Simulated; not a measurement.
# C2H7AlFN: a spread of methods and bases, part 2 of 2

Gaussian basis; the settings change from run to run. The steps go on from the part before.

### Step 7. PBE0/cc-pVTZ-DK

Set apart from the defaults: atoms shaken by 0.08 Å.

in.yaml

```yaml
crystal:
  periodic: [false, false, false]
  atoms:
    - {symbol: C, position_ang: [-1.712801, 0.542240, -0.556152]}
    - {symbol: N, position_ang: [-0.482989, 0.529850, -1.014958]}
    - {symbol: Al, position_ang: [1.121927, 0.082047, -0.434045]}
    - {symbol: C, position_ang: [1.386367, -0.542382, 1.361795]}
    - {symbol: F, position_ang: [2.452591, 0.273720, -1.526030]}
    - {symbol: H, position_ang: [-2.297496, 1.377337, -0.469116]}
    - {symbol: H, position_ang: [-2.319602, -0.221143, -1.178680]}
    - {symbol: H, position_ang: [-1.847551, 0.013768, 0.433627]}
    - {symbol: H, position_ang: [-0.420375, 0.749575, -2.044437]}
    - {symbol: H, position_ang: [1.961401, -1.671709, 1.240754]}
    - {symbol: H, position_ang: [0.572159, -0.961390, 2.002771]}
    - {symbol: H, position_ang: [2.158601, -0.027512, 1.856688]}
basis:
  gaussian: {orbitals: cc-pVTZ-DK}
hamiltonian: {xc: {name: PBE0}}
```

The run is started by

```sh
$ dft run in.yaml --threads 4 --pin off --events-out ev --progress --plain --max-ram 10444MiB
```

Standard output:

```text
Functional definition: PBE0
  name "PBE0"
  cite "Adamo & Barone, J. Chem. Phys. 110, 6158 (1999) doi:10.1063/1.478522"
  cite "Perdew, Burke & Ernzerhof, Phys. Rev. Lett. 77, 3865 (1996) doi:10.1103/PhysRevLett.77.3865"
  parent pbe
  parameter a = 0.25
  parameter kappa = 0.804
  parameter beta = 0.06672455060314922
  exchange = (1 - a)*pbe_x(kappa = kappa, mu = beta*pi^2/3) + a*exact_x
  correlation = pbe_c(beta = beta)
1379 factors; their error is unknown
mean field evaluation 1: about -12987.7357 eV, gradient 8.5e1 eV
mean field evaluation 2: about -12969.3352 eV, gradient 1.2e2 eV
mean field evaluation 4: about -13002.0758 eV, gradient 7.5e0 eV
mean field evaluation 8: about -13002.1890 eV, gradient 1.6e-1 eV
mean field evaluation 16: about -13002.2324 eV, gradient 2.0e-4 eV
mean field -13002.23239164 eV, -477.8232271631 hartree, gradient 2.7e-5 eV, S^2 0.000000; 0 other end points of the search recorded, 0 dependent functions left out
reference -13002.23242970 eV, -477.8232285619 hartree; 24, 24 occupied and 228, 228 virtual orbitals, 1379 factors
Total energy: -13002.23242970 eV, -477.8232285619 hartree
Relativity: scalar
```

Wall time 0.95 s (4 threads of AMD EPYC 9R45, shared host).

### Step 8. wPBEh/6-31G*

This run has charge -1, multiplicity 2, density fitting with def2-universal-jkfit, finite nuclei.

in.yaml

```yaml
crystal:
  periodic: [false, false, false]
  atoms:
    - {symbol: C, position_ang: [-1.782808, 0.362846, -0.472647]}
    - {symbol: N, position_ang: [-0.483618, 0.474506, -1.099243]}
    - {symbol: Al, position_ang: [1.099092, 0.058233, -0.443529]}
    - {symbol: C, position_ang: [1.401202, -0.662856, 1.329109]}
    - {symbol: F, position_ang: [2.381312, 0.322499, -1.458291]}
    - {symbol: H, position_ang: [-2.288047, 1.331797, -0.381309]}
    - {symbol: H, position_ang: [-2.453813, -0.311787, -1.017756]}
    - {symbol: H, position_ang: [-1.679107, -0.039139, 0.538333]}
    - {symbol: H, position_ang: [-0.545143, 0.845300, -2.035833]}
    - {symbol: H, position_ang: [1.877304, -1.646175, 1.273376]}
    - {symbol: H, position_ang: [0.476021, -0.771656, 1.899805]}
    - {symbol: H, position_ang: [2.074506, -0.018668, 1.901984]}
basis:
  gaussian: {orbitals: "6-31G*", fitting: {mean_field: def2-universal-jkfit}, nuclear_model: gaussian}
total_charge: -1
magnetization: {spin_polarized: true, initial_magnetization: 1}
hamiltonian: {xc: {name: wPBEh}}
```

Same command.

Standard output, cut to the lines that bear on the results:

```text
Functional definition: wPBEh
  name "wPBEh"
  cite "Heyd, Scuseria & Ernzerhof, J. Chem. Phys. 118, 8207 (2003) doi:10.1063/1.1564060"
  cite "Krukau, Vydrov, Izmaylov & Scuseria, J. Chem. Phys. 125, 224106 (2006) doi:10.1063/1.2404663"
  cite "Heyd & Scuseria, J. Chem. Phys. 120, 7274 (2004) doi:10.1063/1.1668634"
  cite "Ernzerhof & Perdew, J. Chem. Phys. 109, 3313 (1998) doi:10.1063/1.476928"
  cite "Perdew, Burke & Ernzerhof, Phys. Rev. Lett. 77, 3865 (1996) doi:10.1103/PhysRevLett.77.3865"
  parent pbe
[...]
558 factors; integrals over basis functions are off by at most 5.4e-2 eV
558 factors; integrals over basis functions are off by at most 1.8e-7 eV
[...]
mean field -12983.33689989 eV, -477.1288306491 hartree, gradient 2.0e-5 eV, S^2 0.753704; 3 other end points of the search recorded, 0 dependent functions left out
reference -12983.33694791 eV, -477.1288324140 hartree; 25, 24 occupied and 68, 69 virtual orbitals, 558 factors
Total energy: -12983.33694791 eV, -477.1288324140 hartree
```

Wall time 1.4 s (4 threads of AMD EPYC 9R45, shared host).

⟨S²⟩ 0.754.

### Step 9. LC-wPBE/def2-mTZVP

Options: density fitting with def2-universal-jkfit.

Changes to in.yaml since step 8:

```diff
@@ -16,5 +16,4 @@
 basis:
-  gaussian: {orbitals: "6-31G*", fitting: {mean_field: def2-universal-jkfit}, nuclear_model: gaussian}
-total_charge: -1
-magnetization: {spin_polarized: true, initial_magnetization: 1}
-hamiltonian: {xc: {name: wPBEh}}
+  gaussian: {orbitals: def2-mTZVP, fitting: {mean_field: def2-universal-jkfit}}
+hamiltonian: {xc: {name: LC-wPBE}}
+output: {forces: true}
```

Launched as before.

Standard output, cut to the lines that bear on the results:

```text
Functional definition: LC-wPBE
  name "LC-wPBE"
  cite "Vydrov & Scuseria, J. Chem. Phys. 125, 234109 (2006) doi:10.1063/1.2409292"
  cite "Heyd & Scuseria, J. Chem. Phys. 120, 7274 (2004) doi:10.1063/1.1668634"
  cite "Ernzerhof & Perdew, J. Chem. Phys. 109, 3313 (1998) doi:10.1063/1.476928"
  cite "Perdew, Burke & Ernzerhof, Phys. Rev. Lett. 77, 3865 (1996) doi:10.1103/PhysRevLett.77.3865"
  parent pbe
[...]
558 factors; integrals over basis functions are off by at most 1.6e0 eV
558 factors; integrals over basis functions are off by at most 1.6e-6 eV
[...]
mean field -12991.56683017 eV, -477.4312750085 hartree, gradient 3.8e-5 eV, S^2 0.000000; 0 other end points of the search recorded, 0 dependent functions left out
[...]
reference -12991.56683018 eV, -477.4312750088 hartree; 24, 24 occupied and 95, 95 virtual orbitals, 558 factors
[...]
Atom 2 at     1.099092     0.058233    -0.443529 Å, force    -0.177202    -0.055640     0.192003 eV/Å
Atom 3 at     1.401202    -0.662856     1.329109 Å, force     0.014711     0.029141    -0.085067 eV/Å
Atom 4 at     2.381312     0.322499    -1.458291 Å, force     0.183707     0.036258    -0.142092 eV/Å
Atom 5 at    -2.288047     1.331797    -0.381309 Å, force     0.054240    -0.060641    -0.008584 eV/Å
Atom 6 at    -2.453813    -0.311787    -1.017756 Å, force     0.064187     0.040777     0.030402 eV/Å
Atom 7 at    -1.679107    -0.039139     0.538333 Å, force    -0.025683     0.025372    -0.058953 eV/Å
Atom 8 at    -0.545143     0.845300    -2.035833 Å, force    -0.012283     0.025772    -0.064409 eV/Å
Atom 9 at     1.877304    -1.646175     1.273376 Å, force    -0.031700     0.064777     0.056561 eV/Å
Atom 10 at     0.476021    -0.771656     1.899805 Å, force     0.085214    -0.010283     0.001778 eV/Å
Atom 11 at     2.074506    -0.018668     1.901984 Å, force    -0.049065    -0.076532     0.002086 eV/Å
Dipole moment:    -0.398878    -0.032638     0.187761 e Å
```

Wall time 0.5 s (4 threads of AMD EPYC 9R45, shared host).

Largest force 0.267 eV/Å, dipole 2.12 D.

### Step 10. r2SCANh/cc-pVDZ

Set apart from the defaults: D3(BJ) dispersion.

Changes to in.yaml since step 9:

```diff
@@ -16,4 +16,4 @@
 basis:
-  gaussian: {orbitals: def2-mTZVP, fitting: {mean_field: def2-universal-jkfit}}
-hamiltonian: {xc: {name: LC-wPBE}}
+  gaussian: {orbitals: cc-pVDZ}
+hamiltonian: {xc: {name: r2SCANh}, dispersion: d3bj}
 output: {forces: true}
```

The command is unchanged.

Standard output, cut to the lines that bear on the results:

```text
Warning: the engine holds no damping parameters fitted to this dispersion correction and functional, so the run takes those fitted to r2scanh beside the three-body term, which d3bj leaves out (hamiltonian.dispersion, under Limitations)
Functional definition: r2SCANh
  name "r2SCANh"
  cite "Bursch, Neugebauer, Ehlert & Grimme, J. Chem. Phys. 156, 134105 (2022) doi:10.1063/5.0086040"
  cite "Furness, Kaplan, Ning, Perdew & Sun, J. Phys. Chem. Lett. 11, 8208 (2020) doi:10.1021/acs.jpclett.0c02405"
  cite "Furness, Kaplan, Ning, Perdew & Sun, J. Phys. Chem. Lett. 11, 9248 (2020) doi:10.1021/acs.jpclett.0c03077"
  parent r2scan
[...]
1007 factors; integrals over basis functions are off by at most 1.3e-3 eV
[...]
mean field -12990.72122089 eV, -477.4001994406 hartree, gradient 4.4e-5 eV, S^2 0.000000; 0 other end points of the search recorded, 0 dependent functions left out
[...]
reference -12990.72123402 eV, -477.4001999230 hartree; 24, 24 occupied and 85, 85 virtual orbitals, 1007 factors
[...]
Atom 1 at    -0.483618     0.474506    -1.099243 Å, force    -0.184335     0.009297     0.027194 eV/Å
Atom 2 at     1.099092     0.058233    -0.443529 Å, force    -0.498186    -0.269043     0.821549 eV/Å
Atom 3 at     1.401202    -0.662856     1.329109 Å, force    -0.045324     0.066992    -0.158563 eV/Å
Atom 4 at     2.381312     0.322499    -1.458291 Å, force     0.897397     0.191501    -0.727769 eV/Å
Atom 5 at    -2.288047     1.331797    -0.381309 Å, force    -0.131383     0.214409     0.020116 eV/Å
Atom 6 at    -2.453813    -0.311787    -1.017756 Å, force    -0.168038    -0.145344    -0.119430 eV/Å
Atom 7 at    -1.679107    -0.039139     0.538333 Å, force     0.035434    -0.089202     0.220673 eV/Å
Atom 8 at    -0.545143     0.845300    -2.035833 Å, force    -0.050617     0.115751    -0.285865 eV/Å
Atom 9 at     1.877304    -1.646175     1.273376 Å, force     0.113697    -0.227007    -0.008820 eV/Å
Atom 10 at     0.476021    -0.771656     1.899805 Å, force    -0.208502    -0.028519     0.138218 eV/Å
Atom 11 at     2.074506    -0.018668     1.901984 Å, force     0.158685     0.145453     0.135713 eV/Å
Dipole moment:    -0.409710    -0.033178     0.191910 e Å
```

Run time: 0.85 s. Hardware: 4 threads of AMD EPYC 9R45, shared host.

Largest force 1.171 eV/Å, dipole 2.18 D.

### Step 11. All runs side by side

```csv
level,charge,multiplicity,geometry,functions,energy (eV),time
revPBE/ANO-RCC-VTZP,0,1,relaxed,252,-13011.615,2.2 s
B97M-V/def2-mTZVPP,0,1,shaken,143,-12994.743,2.2 s
CAM-B3LYP/6-31G,0,1,relaxed,63,-12990.150,0.55 s
SVWN5/6-31++G**,0,1,shaken,141,-12908.069,0.4 s
SVWN5/def2-TZVPP,0,1,relaxed,264,-12919.576,0.65 s
PBE0/cc-pVTZ-DK,0,1,shaken,252,-13002.232,0.95 s
wPBEh/6-31G*,-1,2,relaxed,93,-12983.337,1.4 s
LC-wPBE/def2-mTZVP,0,1,relaxed,119,-12991.567,0.5 s
r2SCANh/cc-pVDZ,0,1,relaxed,109,-12990.784,0.85 s
```

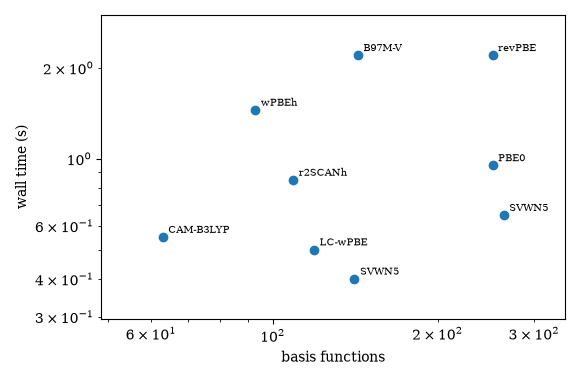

Wall time against the number of basis functions (shared host).

### Step 12. Outcome

The summary covers parts 1 to 2.

```
                                         quantity                       value
                                             runs                           9
                                         quickest      SVWN5/6-31++G**, 0.4 s
                                          slowest  revPBE/ANO-RCC-VTZP, 2.2 s
spread of total energies, same state and geometry                     92.0 eV
                  dipole, same state and geometry              2.04 to 2.53 D
```

**Reading.** revPBE/ANO-RCC-VTZP took 6 times as long as SVWN5/6-31++G**. The jobs differ in tasks and options as well as level. Total energies at one charge and spin differ by 92 eV between levels, so only differences within one level mean anything. Some of these runs are scalar-relativistic and others not, which shifts the totals of all-electron atoms past neon by several eV an atom and more; core potentials, where a basis has them, take the core out of the total altogether. At the PBE0-D4/def2-TZVP geometry and in the same state, the sound runs without point charges leave forces up to 1.60 eV/Å (CAM-B3LYP/6-31G), against 3.2 eV/Å where the atoms were moved. At that geometry and state the dipole changes by 24 % between the lowest and highest value.
